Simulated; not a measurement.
# A two-dimensional sheet of SnO: thickness against lattice constant, part 3 of 4

A grid of calculations on a two-dimensional sheet of SnO (4 atoms in the cell), to see where the energy is lowest and how it rises around there.

DFT PBE+D3(BJ), scalar-relativistic, plane waves, PAW.

## Step 4: One layer taken out of the bulk

The sheet is isolated along c: the input cuts the Coulomb interaction between periodic copies.

Input file input.yaml:

```yaml
crystal:
  lattice:
    - [3.8370963268, 0.0, 0.0]
    - [0.0, 3.8370963268, 0.0]
    - [0.0, 0.0, 30.6334027786]
  atoms:
    - { symbol: Sn, position: [0.5, 0.0, 0.4621866789] }
    - { symbol: O, position: [0.0, 0.0, 0.5] }
    - { symbol: O, position: [0.5, 0.5, 0.5] }
    - { symbol: Sn, position: [0.0, 0.5, 0.5378133211] }
  periodic: [true, true, false]
basis:
  ecutwfc: 420
kpoints:
  mp_grid: { grid: [6, 6, 1] }
hamiltonian:
  xc: pbe
  dispersion: d3bj
scf:
  occupations: { method: gaussian, width: 0.1 }
output:
  forces: true
  stress: true
  eigenvalues: true
```

Launch:

```bash
dft run input.yaml --threads 1 --pin off --max-ram 3072MiB --backend cpu --events-out ev --progress --plain --runs-dir out
```

The program printed:

```text
Warning: RAYON_NUM_THREADS=1 ignored (pool sized by the plan → 1); use --threads N
[... 9 set-up lines as earlier in the session ...]
Crystal: 4 atoms, lattice volume = 451.025 Å³
Basis set: ecut = 420 eV, 8871 PW (Γ), exchange–correlation on 54×54×432 points (8 copies of the dense FFT grid, shifted against one another)
Bands: 24, of which v1, the nominal top of the filled ones, is band 20 counted from 1 (19 counted from 0)
[... 1 set-up line as earlier in the session ...]
Space group: P4/nmm (ITA 129), of the structure as read, at distance tolerance 7.7e-5 Å
k-points: 10 of 36
[... 8 set-up lines as earlier in the session ...]
SCF iter   1: F=—  HF=-13183.802396 eV  |F-HF|=—  |Δ(HF+E_count)|=         —  Δρ=1.57e-3  dr2=2.92e-2  ethr=1.77e-3  ⟨swp⟩=8.9  Hψ=1442  notcnv=0
preconditioner: auto → Resta (q_TF=auto, 1.822 Å⁻¹)  ε∞=1.4  [insulator: Δε(μ)=3.030 eV  Ē_g=17.540 eV  σ=0.100 eV  W_gap=1.00  n_scr=44 (ndim 8)  ℏωp=11.1 eV  f_vac=0.790  D(μ)=0.00/eV (n_scr^D=0)  ε∞_Penn≈1.4  vacuum switching on, ρ_ref=2.2e-2 e/Å³]
SCF iter   2: F=—  HF=-13183.805309 eV  |F-HF|=—  |Δ(HF+E_count)|=   2.91e-3  Δρ=1.94e-3  dr2=1.97e-2  ethr=7.29e-5  ⟨swp⟩=3.6  Hψ=632  notcnv=0
SCF iter   3: F=—  HF=-13183.802000 eV  |F-HF|=—  |Δ(HF+E_count)|=   3.31e-3  Δρ=3.50e-4  dr2=8.50e-4  ethr=4.93e-5  ⟨swp⟩=2.5  Hψ=364  notcnv=0
SCF iter   4: F=—  HF=-13183.803692 eV  |F-HF|=—  |Δ(HF+E_count)|=   1.69e-3  Δρ=1.23e-4  dr2=1.10e-4  ethr=2.13e-6  ⟨swp⟩=3.1  Hψ=530  notcnv=0
SCF iter   5: F=—  HF=-13183.804015 eV  |F-HF|=—  |Δ(HF+E_count)|=   3.23e-4  Δρ=3.66e-5  dr2=6.07e-6  ethr=2.74e-7  ⟨swp⟩=3.5  Hψ=528  notcnv=0
SCF iter   6: F=—  HF=-13183.803904 eV  |F-HF|=—  |Δ(HF+E_count)|=   1.11e-4  Δρ=8.05e-6  dr2=4.46e-7  ethr=1.52e-8  ⟨swp⟩=3.4  Hψ=521  notcnv=0
SCF iter   7: F=-13183.803905 eV  HF=-13183.803905 eV  |F-HF|=2.65e-8  |Δ(HF+E_count)|=   1.11e-6  Δρ=1.73e-6  dr2=1.88e-8  ethr=2.50e-10  ⟨swp⟩=13.9  Hψ=1505  notcnv=0
SCF 1 converged in 7 iterations: F = -13183.803905 eV  dr2 = 1.88e-8
SCF converged after 7 iterations
Free energy (F): -13183.803905 eV
Harris-Foulkes:  -13183.803905 eV  (|F-HF|=2.65e-8)
Internal energy: -13183.803905 eV  (E = F + TS)
E sigma→0 (E₀):  -13183.803905 eV
Fermi energy:    -3.862249 eV
--- Per-component energies (eV) ---
  E_band       = -743.749820
  E_kinetic    = 722.730252
  E_local      = -65757.426511  (includes V_loc(G=0)·N_el)
  E_nonlocal   = 31.746573
  E_hartree    = 32709.337035
  E_xc         = -912.567381
  E_vxc        = -379.797538  (∫ρ·V_xc dr)
  E_paw        = -8587.534278  (= ΣΔE_a)
  E_vpaw       = -779.693893  (= ΣTr[D̂ρ^β])
  E_aug_tail   = 0.004799  (compensation charges beyond the density's cutoff)
  E_ewald      = 28610.450793
  E_disp       = -0.545186  (pairwise vdW)
  E_smearing   = -0.000000  (= −TS)
  E_closure    = 0.000000  (closes the sum)
  Σ components = -13183.803905   (vs F -13183.803905, Δ=0.00e0)
--- Forces (eV/Å), atoms counted from 1 ---
  atom   1  Sn    -0.00000000     0.00000000    -0.32791298
  atom   2  O      0.00000000     0.00000000    -0.00000000
  atom   3  O     -0.00000000     0.00000000     0.00000000
  atom   4  Sn     0.00000000     0.00000000     0.32791298
  max |Σ_I F_I| component: 5.55e-17 eV/Å
--- 2D stress c σ (N/m, compression-positive) ---
        0.140104       0.000000       0.000000
        0.000000       0.140104       0.000000
        0.000000       0.000000       0.000000
  P = ½ c Tr σ = 0.1401 N/m
--- Band table (eV; the first three rows and the last of 10) ---
  k-point 0: bands = ["-26.0329", "-25.6448", "-25.6115", "-25.6115", "-25.5958", "-25.5639", "-25.5594", "-25.5380", "-25.5259", "-25.5259", "-24.1290", "-21.6289", "-12.2712", "-10.1733", "-10.1733", "-9.0744", "-7.5286", "-7.2122", "-7.2122", "-5.4150", "-2.3494", "-2.3473", "-0.1797", "-0.0647"]
  k-point 1: bands = ["-26.0197", "-25.6571", "-25.6142", "-25.6090", "-25.6047", "-25.6018", "-25.5564", "-25.5553", "-25.5261", "-25.5169", "-23.9116", "-21.7598", "-12.2207", "-10.1459", "-10.0025", "-9.5051", "-7.7946", "-7.4478", "-7.0813", "-5.3884", "-1.8116", "-1.7478", "-0.7696", "0.1160"]
  k-point 2: bands = ["-25.9822", "-25.7949", "-25.6196", "-25.6135", "-25.6011", "-25.5977", "-25.5481", "-25.5338", "-25.5293", "-25.5130", "-23.3854", "-22.1494", "-12.0131", "-10.5272", "-9.8428", "-9.5202", "-8.3444", "-8.0564", "-6.6465", "-5.4463", "-1.8276", "-1.5177", "-0.5310", "-0.1585"]
  k-point 9: bands = ["-25.9587", "-25.9587", "-25.6140", "-25.6140", "-25.5796", "-25.5796", "-25.5167", "-25.5167", "-25.5047", "-25.5047", "-22.4986", "-22.4986", "-12.9738", "-12.9738", "-9.2888", "-9.2888", "-6.5572", "-6.5572", "-6.0649", "-6.0649", "-2.2428", "-2.2428", "-0.1200", "-0.1200"]
```

It took 7.2 s on 1 thread of AMD EPYC 7R43 (Zen 3), shared host; peak memory 0.59 GiB.

Read from this run: gap on the mesh 3.03 eV; ionisation potential 5.38 eV; electron affinity 2.35 eV.

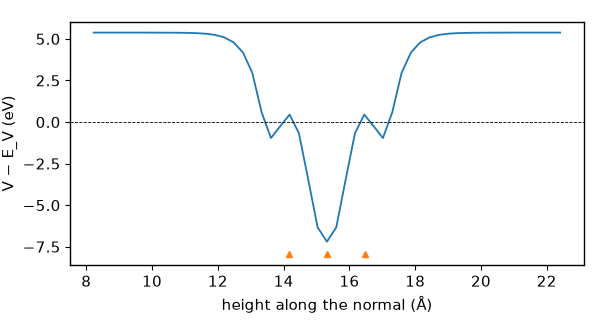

Plane-averaged electrostatic potential energy of an electron across the slab, counted from the valence-band top; triangles mark the atomic planes. The flat parts are the vacuum levels.

## Step 5: One layer taken out of the bulk

Changes to input.yaml since step 4:

```diff
@@ -19,3 +19,3 @@
 scf:
-  occupations: { method: gaussian, width: 0.1 }
+  occupations: { method: gaussian, width: 0.02 }
 output:
@@ -24 +24,10 @@
   eigenvalues: true
+  write_density: true
+  write_potential: true
+  elf: true
+  volumetric_format: npy
+relax:
+  adjacent_minimum: "off"
+  f_tol: 0.005
+  max_steps: 80
+  cell: { stress_2d_tol: 0.02 }
```

Launch:

```bash
dft run input.yaml --threads 1 --pin off --max-ram 3072MiB --backend cpu --events-out ev --progress --plain --runs-dir out
```

The program printed, shortened:

```text
Warning: RAYON_NUM_THREADS=1 ignored (pool sized by the plan → 1); use --threads N
[...]
[... 4 set-up lines as earlier in the session ...]
[...]
Crystal: 4 atoms, lattice volume = 451.025 Å³
Basis set: ecut = 420 eV, 8871 PW (Γ), exchange–correlation on 54×54×432 points (8 copies of the dense FFT grid, shifted against one another)
[...]
WARN: The output density's exchange-correlation potential varies sharply where the density is thin. Do not read a vacuum level from v_tot or v_xc, or from such a field of the output density. On a cell that repeats whose density bears no net charge and no dipole along the vacuum's axis use [...]
  F+E_penalty+E_count = -13183.81125800 eV   max|allowed force component| = 2.317e-4 eV/Å   (the final SCF, on the basis selected at the relaxed cell)
  cell:  # Å, volume = 447.1461 Å³
    - [3.820560499730016, 3.613606900917187e-35, 6.043353117458364e-114]
    - [3.613606900917187e-35, 3.820560499730016, 1.324899356832457e-113]
    - [4.824702181370581e-113, 1.0577314766763792e-112, 30.6334027786]
  atoms:
    - { symbol: Sn, position: [0.5, -6.681911775230489e-52, 0.46141384122792223] }
    - { symbol: O, position: [7.372004520408571e-35, -1.0628649752716128e-56, 0.49999999999999994] }
    - { symbol: O, position: [0.5, 0.5, 0.49999999999999994] }
    - { symbol: Sn, position: [-3.2938736981895953e-35, 0.5, 0.5385861587720776] }
```

Wall time 70 s (1 thread of AMD EPYC 7R43 (Zen 3), shared host); peak memory 0.63 GiB.

Relaxation path:

| step | E - E(step 1) (eV/cell) | largest force component (eV/Å) |
| --- | --- | --- |
| 1 | 0.0000 | 0.3280 |
| 2 | -0.0019 | 0.3669 |
| 3 | -0.0085 | 0.0032 |
| 4 | -0.0087 | 0.0051 |
| 5 | -0.0088 | 0.0000 |
| 6 | -0.0073 | 0.0004 |
| 7 | -0.0074 | 0.0002 |
| 8 | -0.0074 | 0.0002 |

Step 1 is the start. Steps 6, 8 each repeat the geometry before them on a plane-wave basis chosen anew, so the energy can jump there without any move. Step 2 was tried and not accepted.

|  | before | after | change |
| --- | --- | --- | --- |
| a (Å) | 3.837 | 3.821 | -0.4 % |
| b (Å) | 3.837 | 3.821 | -0.4 % |
| γ (°) | 90.00 | 90.00 | +0.0 % |
| thickness between outer atoms (Å) | 2.317 | 2.364 | +2.0 % |

This gives gap on the mesh 3.11 eV; ionisation potential 5.40 eV; electron affinity 2.29 eV.

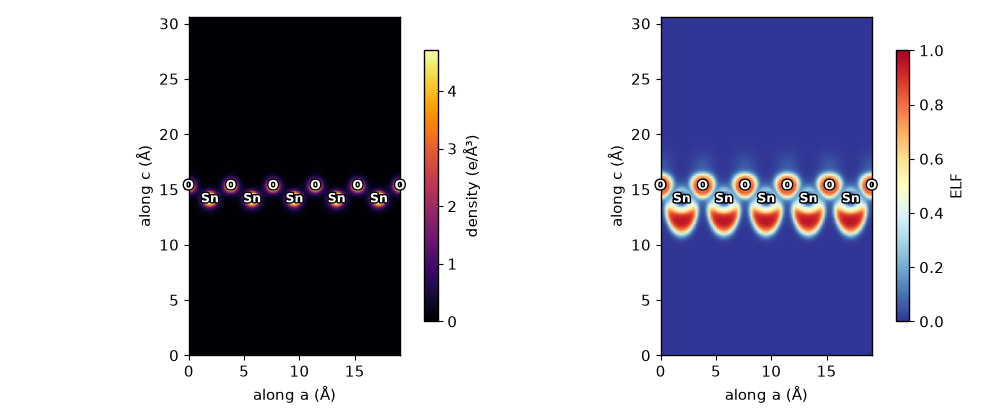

Density (left) and ELF (right) in a lattice plane of the grid's cell (edges 3.82 and 30.63 Å, at 0.000 of the third edge), which holds Sn and O. Only atoms in the plane are labelled; the density scale stops at 4.70 e/Å³. Both are smooth fields of the valence electrons: close to the nuclei they are not physical.

Maxima of ELF outside the ion cores: 0.95 outside the outer layer, 2.0 Å from Sn; 0.83 in the shell around O, 0.6 Å from O.

## Step 6: Plan of the scan

Atoms count from 1 in the order of the input.

The lattice constant and the thickness of a sheet are varied, nothing relaxed.

First coordinate, lattice constant a of the sheet (both vectors scaled alike): 7 values from 3.515 to 4.126 Å. Second coordinate, thickness: height of Sn4 above Sn1, all heights scaled alike: 7 values from 2.118 to 2.610 Å.

Nothing else is relaxed. Points are written as (first, second).

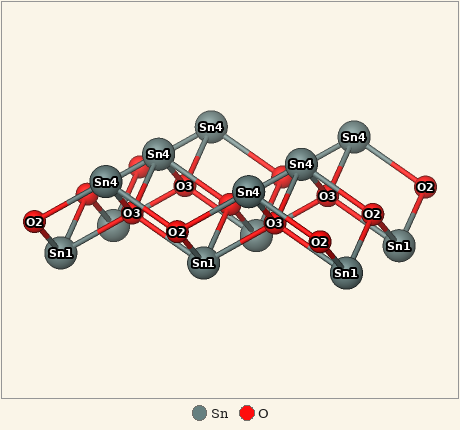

The geometry at (3.515 Å, 2.118 Å).

Below, 8 of the grid's runs; all are launched alike.

## Step 7: The run at (3.515 Å, 2.118 Å)

Input file input.yaml:

```yaml
crystal:
  lattice:
    - [3.515, 0.0, 0.0]
    - [0.0, 3.515, 0.0]
    - [0.0, 0.0, 30.6334027786]
  atoms:
    - { symbol: Sn, position: [0.5, 0.0, 0.4654298934] }
    - { symbol: O, position: [0.0, 0.0, 0.5] }
    - { symbol: O, position: [0.5, 0.5, 0.5] }
    - { symbol: Sn, position: [0.0, 0.5, 0.5345701066] }
  periodic: [true, true, false]
basis:
  ecutwfc: 420
kpoints:
  mp_grid: { grid: [6, 6, 1] }
hamiltonian:
  xc: pbe
  dispersion: d3bj
scf:
  occupations: { method: gaussian, width: 0.02 }
output:
  forces: true
  stress: true
  eigenvalues: true
```

Launch:

```bash
dft run input.yaml --threads 1 --pin off --max-ram 3072MiB --backend cpu --events-out ev --progress --plain --runs-dir out
```

The program printed, shortened:

```text
Warning: RAYON_NUM_THREADS=1 ignored (pool sized by the plan → 1); use --threads N
[...]
[... 4 set-up lines as earlier in the session ...]
[...]
Crystal: 4 atoms, lattice volume = 378.483 Å³
[...]
  atom   2  O     -0.00000000     0.00000000    -0.00000000
  atom   3  O      0.00000000     0.00000000     0.00000000
  atom   4  Sn    -0.00000000     0.00000000     5.95158086
[...]
--- 2D stress c σ (N/m, compression-positive) ---
       19.781627       0.000000       0.000000
        0.000000      19.781627       0.000000
        0.000000       0.000000       0.000000
  P = ½ c Tr σ = 19.7816 N/m
--- Band table (eV; the first three rows and the last of 10) ---
[... band rows left out ...]
[...]
  ° read free of the cell's end (the report's vacuum.weakly_bound_levels)
```

Run time: 7.3 s. Hardware: 1 thread of AMD EPYC 7R43 (Zen 3), shared host; peak memory 0.55 GiB.

From the log: gap on the mesh 3.14 eV; ionisation potential 5.83 eV; electron affinity 2.70 eV.

## Step 8: Point (3.922 Å, 2.200 Å)

Input file input.yaml:

```yaml
crystal:
  lattice:
    - [3.922, 0.0, 0.0]
    - [0.0, 3.922, 0.0]
    - [0.0, 0.0, 30.6334027786]
  atoms:
    - { symbol: Sn, position: [0.5, 0.0, 0.4640914851] }
    - { symbol: O, position: [0.0, 0.0, 0.5] }
    - { symbol: O, position: [0.5, 0.5, 0.5] }
    - { symbol: Sn, position: [0.0, 0.5, 0.5359085149] }
  periodic: [true, true, false]
basis:
  ecutwfc: 420
kpoints:
  mp_grid: { grid: [6, 6, 1] }
hamiltonian:
  xc: pbe
  dispersion: d3bj
scf:
  occupations: { method: gaussian, width: 0.02 }
output:
  forces: true
  stress: true
  eigenvalues: true
```

Launch:

```bash
dft run input.yaml --threads 1 --pin off --max-ram 3072MiB --backend cpu --events-out ev --progress --plain --runs-dir out
```

The program printed:

```text
[... 34 lines left out ...]
SCF 1 converged in 8 iterations: F = -13183.728667 eV  dr2 = 4.18e-10
SCF converged after 8 iterations
an eigenvalue changed by more than its tolerance at an iteration that met the thresholds in force, so the SCF went on 1 time: the last check found none over its tolerance
Free energy (F): -13183.728667 eV
Harris-Foulkes:  -13183.728667 eV  (|F-HF|=2.82e-10)
Internal energy: -13183.728667 eV  (E = F + TS)
E sigma→0 (E₀):  -13183.728667 eV
Fermi energy:    -3.990079 eV
--- Per-component energies (eV) ---
  E_band       = -743.908791
  E_kinetic    = 722.163397
  E_local      = -63545.797235  (includes V_loc(G=0)·N_el)
  E_nonlocal   = 31.592946
  E_hartree    = 31603.297985
  E_xc         = -912.639747
  E_vxc        = -379.805774  (∫ρ·V_xc dr)
  E_paw        = -8586.883113  (= ΣΔE_a)
  E_vpaw       = -778.664942  (= ΣTr[D̂ρ^β])
  E_aug_tail   = 0.004771  (compensation charges beyond the density's cutoff)
  E_ewald      = 27505.057232
  E_disp       = -0.524902  (pairwise vdW)
  E_smearing   = -0.000000  (= −TS)
  E_closure    = -0.000000  (closes the sum)
  Σ components = -13183.728667   (vs F -13183.728667, Δ=0.00e0)
--- Forces (eV/Å), atoms counted from 1 ---
  atom   1  Sn     0.00000000     0.00000000    -0.78735121
  atom   2  O     -0.00000000     0.00000000     0.00000000
  atom   3  O     -0.00000000     0.00000000     0.00000000
  atom   4  Sn     0.00000000     0.00000000     0.78735121
  max |Σ_I F_I| component: 0.00e0 eV/Å
--- 2D stress c σ (N/m, compression-positive) ---
       -0.528513       0.000000       0.000000
        0.000000      -0.528513       0.000000
        0.000000       0.000000       0.000000
  P = ½ c Tr σ = -0.5285 N/m
--- Band table (eV; the first three rows and the last of 10) ---
  k-point 0: bands = ["-26.0455", "-25.6290", "-25.6272", "-25.6272", "-25.6018", "-25.5847", "-25.5717", "-25.5563", "-25.5410", "-25.5410", "-24.0160", "-21.6852", "-11.9827", "-10.2545", "-10.2545", "-8.9674", "-7.5032", "-7.4425", "-7.4425", "-5.2597", "-2.7395", "-2.5498", "-0.1816", "-0.0983"]
  k-point 1: bands = ["-26.0299", "-25.6597", "-25.6288", "-25.6209", "-25.6087", "-25.6057", "-25.5773", "-25.5545", "-25.5393", "-25.5347", "-23.8243", "-21.8129", "-11.9920", "-10.1846", "-10.0905", "-9.5510", "-7.7429", "-7.6632", "-7.1145", "-5.2409", "-2.1714", "-1.9803", "-0.7453", "0.0778"]
  k-point 2: bands = ["-25.9859", "-25.7939", "-25.6318", "-25.6218", "-25.6055", "-25.5909", "-25.5576", "-25.5491", "-25.5387", "-25.5334", "-23.3456", "-22.1875", "-11.9152", "-10.6225", "-9.8057", "-9.6288", "-8.2821", "-8.2366", "-6.5303", "-5.3270", "-1.7236", "-1.4341", "-0.7578", "-0.3953"]
  k-point 9: bands = ["-25.9431", "-25.9431", "-25.6106", "-25.6106", "-25.5859", "-25.5859", "-25.5280", "-25.5280", "-25.5273", "-25.5273", "-22.5496", "-22.5496", "-13.0140", "-13.0140", "-9.1447", "-9.1447", "-6.7694", "-6.7694", "-5.9946", "-5.9946", "-2.1444", "-2.1444", "0.0213", "0.0213"]
```

Run time: 9 s. Hardware: 1 thread of AMD EPYC 7R43 (Zen 3), shared host; peak memory 0.61 GiB.

This gives gap on the mesh 2.50 eV; ionisation potential 5.24 eV; electron affinity 2.74 eV.

## Step 9: Point (3.617 Å, 2.610 Å)

Input file input.yaml:

```yaml
crystal:
  lattice:
    - [3.617, 0.0, 0.0]
    - [0.0, 3.617, 0.0]
    - [0.0, 0.0, 30.6334027786]
  atoms:
    - { symbol: Sn, position: [0.5, 0.0, 0.4573994437] }
    - { symbol: O, position: [0.0, 0.0, 0.5] }
    - { symbol: O, position: [0.5, 0.5, 0.5] }
    - { symbol: Sn, position: [0.0, 0.5, 0.5426005563] }
  periodic: [true, true, false]
basis:
  ecutwfc: 420
kpoints:
  mp_grid: { grid: [6, 6, 1] }
hamiltonian:
  xc: pbe
  dispersion: d3bj
scf:
  occupations: { method: gaussian, width: 0.02 }
output:
  forces: true
  stress: true
  eigenvalues: true
```

Launch:

```bash
dft run input.yaml --threads 1 --pin off --max-ram 3072MiB --backend cpu --events-out ev --progress --plain --runs-dir out
```

The program printed:

```text
[... 32 lines left out ...]
SCF 1 converged in 7 iterations: F = -13183.507721 eV  dr2 = 2.20e-8
SCF converged after 7 iterations
Free energy (F): -13183.507721 eV
Harris-Foulkes:  -13183.507721 eV  (|F-HF|=2.52e-8)
Internal energy: -13183.507721 eV  (E = F + TS)
E sigma→0 (E₀):  -13183.507721 eV
Fermi energy:    -4.090748 eV
--- Per-component energies (eV) ---
  E_band       = -735.982389
  E_kinetic    = 724.313141
  E_local      = -72170.000579  (includes V_loc(G=0)·N_el)
  E_nonlocal   = 32.180538
  E_hartree    = 35919.662757
  E_xc         = -912.502396
  E_vxc        = -379.923176  (∫ρ·V_xc dr)
  E_paw        = -8588.894391  (= ΣΔE_a)
  E_vpaw       = -781.862636  (= ΣTr[D̂ρ^β])
  E_aug_tail   = 0.004819  (compensation charges beyond the density's cutoff)
  E_ewald      = 31812.331773
  E_disp       = -0.603382  (pairwise vdW)
  E_smearing   = -0.000000  (= −TS)
  E_closure    = 0.000000  (closes the sum)
  Σ components = -13183.507721   (vs F -13183.507721, Δ=0.00e0)
--- Forces (eV/Å), atoms counted from 1 ---
  atom   1  Sn     0.00000000     0.00000000     1.27300910
  atom   2  O     -0.00000000     0.00000000    -0.00000000
  atom   3  O      0.00000000     0.00000000     0.00000000
  atom   4  Sn    -0.00000000     0.00000000    -1.27300910
  max |Σ_I F_I| component: 2.07e-25 eV/Å
--- 2D stress c σ (N/m, compression-positive) ---
        3.749757       0.000000       0.000000
        0.000000       3.749757       0.000000
        0.000000       0.000000       0.000000
  P = ½ c Tr σ = 3.7498 N/m
--- Band table (eV; the first three rows and the last of 10) ---
  k-point 0: bands = ["-25.8753", "-25.5941", "-25.4844", "-25.4658", "-25.4597", "-25.4597", "-25.4084", "-25.3843", "-25.3843", "-25.3766", "-24.1161", "-21.1342", "-12.8723", "-9.6550", "-9.6550", "-9.4810", "-7.2867", "-6.2062", "-6.2062", "-5.9208", "-1.7819 (-1.7819°)", "-1.1303 (-1.1304°)", "-0.0288", "0.0925"]
  k-point 1: bands = ["-25.8622", "-25.5833", "-25.4906", "-25.4829", "-25.4815", "-25.4724", "-25.4452", "-25.3965", "-25.3869", "-25.3720", "-23.8442", "-21.2849", "-12.7022", "-9.6875", "-9.5151", "-9.4608", "-7.6397", "-6.5348", "-6.4905", "-5.8134", "-1.2275 (-1.2275°)", "-0.8632 (-0.8633°)", "-0.6481", "0.2757"]
  k-point 2: bands = ["-25.8332", "-25.6774", "-25.5217", "-25.5025", "-25.4989", "-25.4917", "-25.4272", "-25.3952", "-25.3711", "-25.3598", "-23.2100", "-21.7416", "-12.1717", "-10.1351", "-9.5262", "-8.9111", "-8.2261", "-7.2145", "-6.7216", "-5.6911", "-2.0558", "-1.8960", "-0.0366", "0.4342"]
  k-point 9: bands = ["-25.8429", "-25.8429", "-25.5308", "-25.5308", "-25.4584", "-25.4584", "-25.3968", "-25.3968", "-25.3439", "-25.3439", "-22.0871", "-22.0871", "-12.5714", "-12.5714", "-9.3693", "-9.3693", "-6.0528", "-6.0528", "-5.5621", "-5.5621", "-2.5598", "-2.5598", "-0.4240", "-0.4240"]
  ° read free of the cell's end (the report's vacuum.weakly_bound_levels)
```

It took 6.4 s on 1 thread of AMD EPYC 7R43 (Zen 3), shared host; peak memory 0.57 GiB.

This gives gap on the mesh 2.94 eV; ionisation potential 5.56 eV; electron affinity 2.62 eV.

## Step 10: The run at (3.617 Å, 2.200 Å)

Changes to input.yaml since step 9:

```diff
@@ -6,6 +6,6 @@
   atoms:
-    - { symbol: Sn, position: [0.5, 0.0, 0.4573994437] }
+    - { symbol: Sn, position: [0.5, 0.0, 0.4640914851] }
     - { symbol: O, position: [0.0, 0.0, 0.5] }
     - { symbol: O, position: [0.5, 0.5, 0.5] }
-    - { symbol: Sn, position: [0.0, 0.5, 0.5426005563] }
+    - { symbol: Sn, position: [0.0, 0.5, 0.5359085149] }
   periodic: [true, true, false]
```

Launch:

```bash
dft run input.yaml --threads 1 --pin off --max-ram 3072MiB --backend cpu --events-out ev --progress --plain --runs-dir out
```

The program printed, shortened:

```text
Warning: RAYON_NUM_THREADS=1 ignored (pool sized by the plan → 1); use --threads N
[...]
[... 4 set-up lines as earlier in the session ...]
[...]
Crystal: 4 atoms, lattice volume = 400.767 Å³
[...]
  atom   2  O      0.00000000     0.00000000    -0.00000000
  atom   3  O     -0.00000000     0.00000000     0.00000000
  atom   4  Sn    -0.00000000     0.00000000     3.46037891
[...]
--- 2D stress c σ (N/m, compression-positive) ---
       10.885474       0.000000       0.000000
        0.000000      10.885474       0.000000
        0.000000       0.000000       0.000000
  P = ½ c Tr σ = 10.8855 N/m
--- Band table (eV; the first three rows and the last of 10) ---
[... band rows left out ...]
[...]
  ° read free of the cell's end (the report's vacuum.weakly_bound_levels)
```

It took 7.3 s on 1 thread of AMD EPYC 7R43 (Zen 3), shared host; peak memory 0.56 GiB.

Read from this run: gap on the mesh 3.23 eV; ionisation potential 5.74 eV; electron affinity 2.51 eV.

(Continued in part 4 of 4.)
